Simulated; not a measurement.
# Fermi-contact shifts in LiCoPO4

How far does Co shift the 7Li, 31P and 17O resonances of LiCoPO4 at 320 K?

Method: DFT, PBEsol+U, plane-wave PAW, default files (PAW set soft_2), collinear spin, scalar-relativistic.

**1. The starting structure**

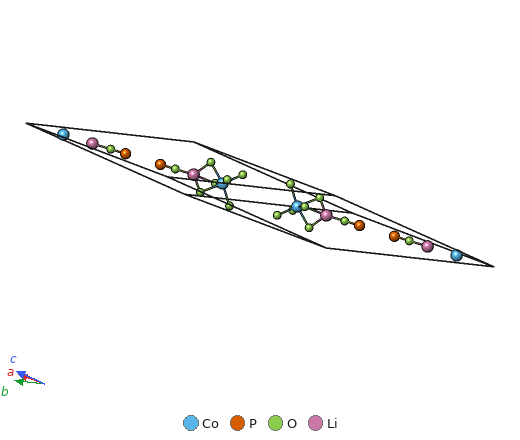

The starting structure, seen from a free direction (cobalt blue, phosphorus orange, oxygen green, lithium pink). Bonds to atoms that aren't drawn are left out.

The cell is a computed entry of the Materials Project; it need not be the form that is stable at ambient conditions. The run's cell holds 28 atoms, a multiple of the primitive cell, so that one ion can be reversed against another. The atoms were relaxed beforehand at this level of theory at fixed cell, with all moments parallel.

**2. Saturated spin state**

The hyperfine field is read from the state with all Co moments parallel, which stands for the saturated paramagnet. A Hubbard U holds the open shell closer to the ion than the plain functional does, which changes how much spin reaches the ligands.

File input.yaml:

```yaml
crystal:
  lattice:
    - [2.4456343303, 1.4119876389, 15.7370324019]
    - [-2.4456343303, 1.4119876389, 15.7370324019]
    - [0.0, -2.8239752779, 15.7370324019]
  atoms:
    - { symbol: Co, position: [0.920199153, 0.920199153, 0.920199153], spin: 3.0 }
    - { symbol: Co, position: [0.079800847, 0.079800847, 0.079800847], spin: 3.0 }
    - { symbol: Co, position: [0.4202008257, 0.4202008257, 0.4202008257], spin: 3.0 }
    - { symbol: Co, position: [0.5797991743, 0.5797991743, 0.5797991743], spin: 3.0 }
    - { symbol: P, position: [0.287250365, 0.287250365, 0.287250365] }
    - { symbol: P, position: [0.787252088, 0.787252088, 0.787252088] }
    - { symbol: P, position: [0.212747912, 0.212747912, 0.212747912] }
    - { symbol: P, position: [0.712749635, 0.712749635, 0.712749635] }
    - { symbol: O, position: [0.2971225965, 0.9614622952, 0.5695318153] }
    - { symbol: O, position: [0.7971236921, 0.4614645243, 0.0695338198] }
    - { symbol: O, position: [0.9304661802, 0.2028763079, 0.5385354757] }
    - { symbol: O, position: [0.4304681847, 0.7028774035, 0.0385377048] }
    - { symbol: O, position: [0.2028763079, 0.5385354757, 0.9304661802] }
    - { symbol: O, position: [0.7028774035, 0.0385377048, 0.4304681847] }
    - { symbol: O, position: [0.9614622952, 0.5695318153, 0.2971225965] }
    - { symbol: O, position: [0.4614645243, 0.0695338198, 0.7971236921] }
    - { symbol: O, position: [0.5695318153, 0.2971225965, 0.9614622952] }
    - { symbol: O, position: [0.0695338198, 0.7971236921, 0.4614645243] }
    - { symbol: O, position: [0.5385354757, 0.9304661802, 0.2028763079] }
    - { symbol: O, position: [0.0385377048, 0.4304681847, 0.7028774035] }
    - { symbol: O, position: [0.1809742442, 0.1809742442, 0.1809742442] }
    - { symbol: O, position: [0.6809758782, 0.6809758782, 0.6809758782] }
    - { symbol: O, position: [0.8190257558, 0.8190257558, 0.8190257558] }
    - { symbol: O, position: [0.3190241218, 0.3190241218, 0.3190241218] }
    - { symbol: Li, position: [0.8581104452, 0.8581104452, 0.8581104452] }
    - { symbol: Li, position: [0.3581099209, 0.3581099209, 0.3581099209] }
    - { symbol: Li, position: [0.6418900791, 0.6418900791, 0.6418900791] }
    - { symbol: Li, position: [0.1418895548, 0.1418895548, 0.1418895548] }
magnetization:
  spin_polarized: true
kpoints:
  mp_grid: { grid: [5, 5, 5] }
scf:
  lower_state_search: "off"
  occupations: { method: fermi_dirac, width: 0.02 }
hamiltonian:
  xc: pbesol
  hubbard: [{ species: Co, l: d, u_eff: 3.3 }]
output:
  efg:
    contact_densities: true
    quadrupole_moments_barn: { Co: 0.42, O: -0.02558, Li: -0.0401 }
  forces: false
  write_density: true
  write_potential: true
  elf: true
  volumetric_format: npy
```

Launch:

```sh
$ dft run input.yaml --threads 8 --pin off --max-ram 16384MiB --backend cpu --events-out ev --progress --plain --runs-dir out
```

Numbers of over 12 decimals in the logs are rounded to 6 here.

The log of the run:

```text
[a pick of lines, long numbers rounded; other set-up, energy and force rows are left out]
Warning: the atoms were moved onto the symmetric positions of the space group found under crystal.symmetry.tolerance 1.0e-5 (fractional; no operation is sought that the atoms, as they stand in a round, miss by more than twice it, and no atom is moved by as much as it), and the run uses the moved positions. Before a round's move an operation carried an atom to 8.39e-5 Å from where it should land, the largest such dist [...]
Functional definition: PBEsol
Crystal: 28 atoms, lattice volume = 326.059 Å³
Basis set: ecut = 420 eV, 6383 PW (Γ), FFT grids on a1−a2, a2, −a2+a3
Symmetry: 12 space group operations
Magnetic group: BNS 148.17 (UNI 1247), of the structure as read, at distance tolerance 6.9e-5 Å
k-points: 23 of 125
Functional: x = pbesol(κ = 0.804, μ = 0.123457), c = pbesol(β = 0.046)
SCF iter   1: F=—  HF=-33193.713633 eV  |F-HF|=—  |Δ(HF+E_count)|=         —  Δρ=3.72e-1 (↑1.02e-1 ↓3.72e-1)  dr2=8.49e2  dr2_m=6.47e1  M=0.622 μB ∫|m|=0.835 μB  β_m=0.30  ethr=3.10e-3  ⟨swp⟩=6.8  Hψ=26739  notcnv=0  defer=291
preconditioner: auto → Kerker (q_TF=auto, 2.506 Å⁻¹)  [metal: Δε(μ)=0.001 eV  Ē_g=15.626 eV  σ=0.020 eV  W_gap=0.01  n_scr=72 (ndim 8)  ℏωp=25.7 eV  f_vac=0.099  D(μ)=23.77/eV (n_scr^D=252)]
SCF iter   2: F=—  HF=-33134.207899 eV  |F-HF|=—  |Δ(HF+E_count)|=    5.95e1  Δρ=8.11e-2 (↑8.06e-2 ↓8.11e-2)  dr2=4.78e1  dr2_m=6.65e-1  M=12.000 μB ∫|m|=12.065 μB  β_m=0.30  ethr=3.10e-3  ⟨swp⟩=4.0  Hψ=14506  notcnv=0  defer=1049
SCF iter   3: F=—  HF=-33124.294701 eV  |F-HF|=—  |Δ(HF+E_count)|=    9.91e0  Δρ=4.08e-2 (↑4.03e-2 ↓4.08e-2)  dr2=1.64e1  dr2_m=4.37e-1  M=12.000 μB ∫|m|=12.054 μB  β_m=0.30  ethr=3.10e-3  ⟨swp⟩=3.0  Hψ=12159  notcnv=0  defer=1169
SCF iter   4: F=—  HF=-33122.681315 eV  |F-HF|=—  |Δ(HF+E_count)|=    1.61e0  Δρ=4.02e-2 (↑2.02e-2 ↓4.02e-2)  dr2=1.22e1  dr2_m=6.77e-1  M=11.998 μB ∫|m|=12.070 μB  β_m=0.30  ethr=3.10e-3  ⟨swp⟩=3.0  Hψ=12207  notcnv=0  defer=1169
SCF iter   5: F=—  HF=-33121.993678 eV  |F-HF|=—  |Δ(HF+E_count)|=   6.88e-1  Δρ=1.71e-2 (↑1.24e-2 ↓1.71e-2)  dr2=1.96e0  dr2_m=1.48e-1  M=12.000 μB ∫|m|=12.126 μB  β_m=0.30  ethr=3.10e-3  ⟨swp⟩=2.6  Hψ=8480  notcnv=0  defer=1144
SCF iter   6: F=—  HF=-33122.413758 eV  |F-HF|=—  |Δ(HF+E_count)|=   4.20e-1  Δρ=2.03e-2 (↑8.08e-3 ↓2.03e-2)  dr2=1.37e0  dr2_m=2.76e-1  M=12.000 μB ∫|m|=12.137 μB  β_m=0.65  ethr=9.99e-4  ⟨swp⟩=2.7  Hψ=6553  notcnv=0  defer=1142
SCF iter   7: F=—  HF=-33123.773463 eV  |F-HF|=—  |Δ(HF+E_count)|=    1.36e0  Δρ=2.24e-2 (↑3.73e-3 ↓2.24e-2)  dr2=9.28e-1  dr2_m=3.59e-1  M=12.000 μB ∫|m|=12.147 μB  β_m=0.25  ethr=6.98e-4  ⟨swp⟩=3.1  Hψ=8073  notcnv=0  defer=1142
SCF iter   8: F=—  HF=-33124.676265 eV  |F-HF|=—  |Δ(HF+E_count)|=   9.03e-1  Δρ=1.46e-2 (↑5.53e-3 ↓1.46e-2)  dr2=7.07e-1  dr2_m=1.35e-1  M=12.000 μB ∫|m|=12.124 μB  β_m=0.19  ethr=4.74e-4  ⟨swp⟩=2.4  Hψ=7468  notcnv=0  defer=1136
SCF iter   9: F=—  HF=-33125.373185 eV  |F-HF|=—  |Δ(HF+E_count)|=   6.97e-1  Δρ=7.42e-3 (↑4.40e-3 ↓7.42e-3)  dr2=3.65e-1  dr2_m=3.21e-2  M=12.000 μB ∫|m|=12.103 μB  β_m=0.49  ethr=3.61e-4  ⟨swp⟩=2.5  Hψ=8261  notcnv=0  defer=1136
SCF iter  10: F=—  HF=-33125.021940 eV  |F-HF|=—  |Δ(HF+E_count)|=   3.51e-1  Δρ=1.61e-2 (↑1.33e-3 ↓1.61e-2)  dr2=2.58e-1  dr2_m=1.94e-1  M=12.000 μB ∫|m|=12.095 μB  β_m=0.75  ethr=1.86e-4  ⟨swp⟩=3.8  Hψ=11615  notcnv=0  defer=1134
[...]
SCF iter  14: F=—  HF=-33125.468871 eV  |F-HF|=—  |Δ(HF+E_count)|=   1.13e-2  Δρ=2.15e-3 (↑2.34e-4 ↓2.15e-3)  dr2=6.16e-3  dr2_m=3.39e-3  M=12.000 μB ∫|m|=12.104 μB  β_m=0.93  ethr=8.22e-6  ⟨swp⟩=3.2  Hψ=8927  notcnv=0  defer=1134
SCF iter  15: F=—  HF=-33125.485202 eV  |F-HF|=—  |Δ(HF+E_count)|=   1.63e-2  Δρ=5.92e-4 (↑3.85e-4 ↓5.92e-4)  dr2=2.85e-3  dr2_m=1.13e-4  M=12.000 μB ∫|m|=12.105 μB  β_m=0.81  ethr=3.14e-6  ⟨swp⟩=2.5  Hψ=8328  notcnv=0  defer=1134
SCF iter  16: F=—  HF=-33125.485426 eV  |F-HF|=—  |Δ(HF+E_count)|=   2.24e-4  Δρ=1.99e-4 (↑1.30e-4 ↓1.99e-4)  dr2=5.54e-4  dr2_m=1.20e-5  M=12.000 μB ∫|m|=12.106 μB  β_m=0.90  ethr=1.45e-6  ⟨swp⟩=2.5  Hψ=8148  notcnv=0  defer=1134
SCF iter  17: F=—  HF=-33125.485450 eV  |F-HF|=—  |Δ(HF+E_count)|=   2.41e-5  Δρ=2.28e-4 (↑1.77e-4 ↓2.28e-4)  dr2=2.86e-4  dr2_m=4.64e-6  M=12.000 μB ∫|m|=12.106 μB  β_m=0.71  ethr=2.83e-7  ⟨swp⟩=2.2  Hψ=9926  notcnv=0  defer=1134
SCF iter  18: F=—  HF=-33125.485386 eV  |F-HF|=—  |Δ(HF+E_count)|=   6.43e-5  Δρ=5.56e-5 (↑5.56e-5 ↓5.17e-5)  dr2=4.84e-5  dr2_m=4.33e-7  M=12.000 μB ∫|m|=12.106 μB  β_m=0.74  ethr=1.46e-7  ⟨swp⟩=2.3  Hψ=9827  notcnv=0  defer=1134
SCF iter  19: F=—  HF=-33125.485414 eV  |F-HF|=—  |Δ(HF+E_count)|=   2.75e-5  Δρ=2.44e-5 (↑2.11e-5 ↓2.44e-5)  dr2=1.37e-5  dr2_m=1.29e-7  M=12.000 μB ∫|m|=12.106 μB  β_m=0.85  ethr=2.47e-8  ⟨swp⟩=2.0  Hψ=7645  notcnv=0  defer=1134
SCF iter  20: F=—  HF=-33125.485426 eV  |F-HF|=—  |Δ(HF+E_count)|=   1.26e-5  Δρ=2.01e-5 (↑1.61e-5 ↓2.01e-5)  dr2=4.18e-6  dr2_m=1.18e-7  M=12.000 μB ∫|m|=12.106 μB  β_m=0.93  ethr=7.01e-9  ⟨swp⟩=2.0  Hψ=8020  notcnv=0  defer=1134
[...]
electrostatic potential = -619.580763 V   contact ρ = 2142.393313 e/Å³   contact ρ_s (e/Å³): all electrons +0.895234, valence +0.994950
  atom  11  O  V_zz =    +9.638732   η = 0.3087   by run symmetry: allowed   C_q = -5.9618 MHz
            electrostatic potential = -619.580763 V   contact ρ = 2142.393313 e/Å³   contact ρ_s (e/Å³): all electrons +0.895234, valence +0.994950
  atom  12  O  V_zz =    +9.638732   η = 0.3087   by run symmetry: allowed   C_q = -5.9618 MHz
            electrostatic potential = -619.580763 V   contact ρ = 2142.393313 e/Å³   contact ρ_s (e/Å³): all electrons +0.895234, valence +0.994950
  atom  13  O  V_zz =    +9.638732   η = 0.3087   by run symmetry: allowed   C_q = -5.9618 MHz
            electrostatic potential = -619.580763 V   contact ρ = 2142.393313 e/Å³   contact ρ_s (e/Å³): all electrons +0.895234, valence +0.994950
  atom  14  O  V_zz =    +9.638732   η = 0.3087   by run symmetry: allowed   C_q = -5.9618 MHz
            electrostatic potential = -619.580763 V   contact ρ = 2142.393313 e/Å³   contact ρ_s (e/Å³): all electrons +0.895234, valence +0.994950
  atom  15  O  V_zz =    +9.638732   η = 0.3087   by run symmetry: allowed   C_q = -5.9618 MHz
            electrostatic potential = -619.580763 V   contact ρ = 2142.393313 e/Å³   contact ρ_s (e/Å³): all electrons +0.895234, valence +0.994950
  atom  16  O  V_zz =    +9.638732   η = 0.3087   by run symmetry: allowed   C_q = -5.9618 MHz
            electrostatic potential = -619.580763 V   contact ρ = 2142.393313 e/Å³   contact ρ_s (e/Å³): all electrons +0.895234, valence +0.994950
  atom  17  O  V_zz =    +9.638732   η = 0.3087   by run symmetry: allowed   C_q = -5.9618 MHz
            electrostatic potential = -619.580763 V   contact ρ = 2142.393313 e/Å³   contact ρ_s (e/Å³): all electrons +0.895234, valence +0.994950
  atom  18  O  V_zz =    +9.638732   η = 0.3087   by run symmetry: allowed   C_q = -5.9618 MHz
            electrostatic potential = -619.580763 V   contact ρ = 2142.393313 e/Å³   contact ρ_s (e/Å³): all electrons +0.895234, valence +0.994950
  atom  19  O  V_zz =    +9.638732   η = 0.3087   by run symmetry: allowed   C_q = -5.9618 MHz
            electrostatic potential = -619.580763 V   contact ρ = 2142.393313 e/Å³   contact ρ_s (e/Å³): all electrons +0.895234, valence +0.994950
  atom  20  O  V_zz =    +9.638732   η = 0.3087   by run symmetry: allowed   C_q = -5.9618 MHz
            electrostatic potential = -619.580763 V   contact ρ = 2142.393313 e/Å³   contact ρ_s (e/Å³): all electrons +0.895234, valence +0.994950
  atom  21  O  V_zz =    +7.871596   η = 0.0000   by run symmetry: allowed   C_q = -4.8688 MHz
            electrostatic potential = -620.817881 V   contact ρ = 2142.879619 e/Å³   contact ρ_s (e/Å³): all electrons +0.052083, valence +0.090953
  atom  22  O  V_zz =    +7.871596   η = 0.0000   by run symmetry: allowed   C_q = -4.8688 MHz
            electrostatic potential = -620.817881 V   contact ρ = 2142.879619 e/Å³   contact ρ_s (e/Å³): all electrons +0.052083, valence +0.090953
  atom  23  O  V_zz =    +7.871596   η = 0.0000   by run symmetry: allowed   C_q = -4.8688 MHz
            electrostatic potential = -620.817881 V   contact ρ = 2142.879619 e/Å³   contact ρ_s (e/Å³): all electrons +0.052083, valence +0.090953
  atom  24  O  V_zz =    +7.871596   η = 0.0000   by run symmetry: allowed   C_q = -4.8688 MHz
            electrostatic potential = -620.817881 V   contact ρ = 2142.879619 e/Å³   contact ρ_s (e/Å³): all electrons +0.052083, valence +0.090953
  atom  25  Li V_zz =    -0.251646   η = 0.0000   by run symmetry: allowed   C_q = +0.2440 MHz
            electrostatic potential = -167.898587 V   contact ρ = 92.866878 e/Å³   contact ρ_s (e/Å³): all electrons +0.003337, valence +0.003235
  atom  26  Li V_zz =    -0.251646   η = 0.0000   by run symmetry: allowed   C_q = +0.2440 MHz
            electrostatic potential = -167.898587 V   contact ρ = 92.866878 e/Å³   contact ρ_s (e/Å³): all electrons +0.003337, valence +0.003235
  atom  27  Li V_zz =    -0.251646   η = 0.0000   by run symmetry: allowed   C_q = +0.2440 MHz
            electrostatic potential = -167.898587 V   contact ρ = 92.866878 e/Å³   contact ρ_s (e/Å³): all electrons +0.003337, valence +0.003235
  atom  28  Li V_zz =    -0.251646   η = 0.0000   by run symmetry: allowed   C_q = +0.2440 MHz
            electrostatic potential = -167.898587 V   contact ρ = 92.866878 e/Å³   contact ρ_s (e/Å³): all electrons +0.003337, valence +0.003235
--- Band table (eV; the first three rows and the last of 46) ---
  k-point 0 ↑: bands = ["-90.7365", "-90.7365", "-90.7326", "-90.7325", "-54.7372", "-54.7372", "-54.7327", "-54.7327", "-53.8598", "-53.8598", "-53.8598", "-53.8598", "-53.8338", "-53.8338", "-53.8338", "-53.8338", "-38.0747", "-38.0747", "-38.0734", "-38.0734", "-15.9817", "-15.9706", "-15.6367", "-15.6198", "-13.4167", "-13.4167", "-13.4163", "-13.4163", "-13.2480", "-13.2480", "-13.2476", "-13.2476", "-12.9899",  [...]
  k-point 1 ↑: bands = ["-90.7362", "-90.7362", "-90.7329", "-90.7329", "-54.7369", "-54.7369", "-54.7331", "-54.7331", "-53.8604", "-53.8604", "-53.8579", "-53.8579", "-53.8357", "-53.8357", "-53.8331", "-53.8331", "-38.0746", "-38.0746", "-38.0735", "-38.0735", "-15.9082", "-15.8985", "-15.5970", "-15.5831", "-13.5438", "-13.5417", "-13.4287", "-13.4284", "-13.3258", "-13.3251", "-13.2862", "-13.2858", "-12.9347",  [...]
  k-point 2 ↑: bands = ["-90.7355", "-90.7354", "-90.7337", "-90.7337", "-54.7360", "-54.7360", "-54.7340", "-54.7340", "-53.8614", "-53.8614", "-53.8538", "-53.8538", "-53.8397", "-53.8397", "-53.8321", "-53.8321", "-38.0743", "-38.0743", "-38.0738", "-38.0737", "-15.7727", "-15.7685", "-15.5266", "-15.5210", "-13.7401", "-13.7399", "-13.4547", "-13.4545", "-13.4414", "-13.4409", "-13.3481", "-13.3479", "-12.8588",  [...]
  k-point 22 ↓: bands = ["-87.5212", "-87.5212", "-87.5171", "-87.5171", "-51.2169", "-51.2169", "-51.2121", "-51.2121", "-50.9030", "-50.9030", "-50.9001", "-50.9001", "-50.8748", "-50.8748", "-50.8719", "-50.8719", "-38.0739", "-38.0739", "-38.0728", "-38.0728", "-15.8090", "-15.8081", "-15.4956", "-15.4944", "-13.3862", "-13.3857", "-13.2691", "-13.2689", "-13.1842", "-13.1835", "-13.1368", "-13.1366", "-12.8435", [...]
Occupation matrices written to <dir>
[key lines of the parts left out:]
SCF converged after 23 iterations
Magnetization: 12.0000 μB (104.0000 up, 92.0000 down)
Free energy (F): -33125.485432 eV
Fermi energy:    6.164005 eV
```

Run time: 45 s. Hardware: 8 threads of Arm Neoverse V2, shared host; peak memory 3.1 GiB.

The cell holds 12.00 μB on 4 Co, so S = 1.50. The contact field is B = (2μ₀/3) μB ρ_s, 7.769 T for 1 e/Å³, and A_iso = γB/(2πS) sums over all ions. The valence part leaves out the polarisation of the shells that the files keep in the core (H has none; for Li and Na most or all inner electrons count as valence):

| site | atom | atoms in cell | links to Co | field (T) | valence part (T) | A_iso (MHz) |
| --- | --- | --- | --- | --- | --- | --- |
| Li | 25 | 4 | 4 Co through links of 84° (3) and 125° (3) | 0.0259 | 0.0251 | 0.286 |
| P | 5 | 4 | 6 Co through links of 124 to 132° (6) | 1.91 | 1.88 | 22.0 |
| O(1) | 9 | 12 | bonded to 2 Co at 2.07 to 2.15 Å | 6.96 | 7.73 | -26.8 |
| O(2) | 21 | 4 | no Co within 3.2 Å | 0.405 | 0.707 | -1.56 |

(Continued in part 2 of 2.)

[Logs are printed without paths, hosts, clocks, repeated set-up lines and the standing remarks that a program may print on its own settings, such as how far it seeks lower states.]

[Hosts, paths, dates, database ids (printed as entryN), source tags and the programs' standing remarks are cut or masked in the printed files.]
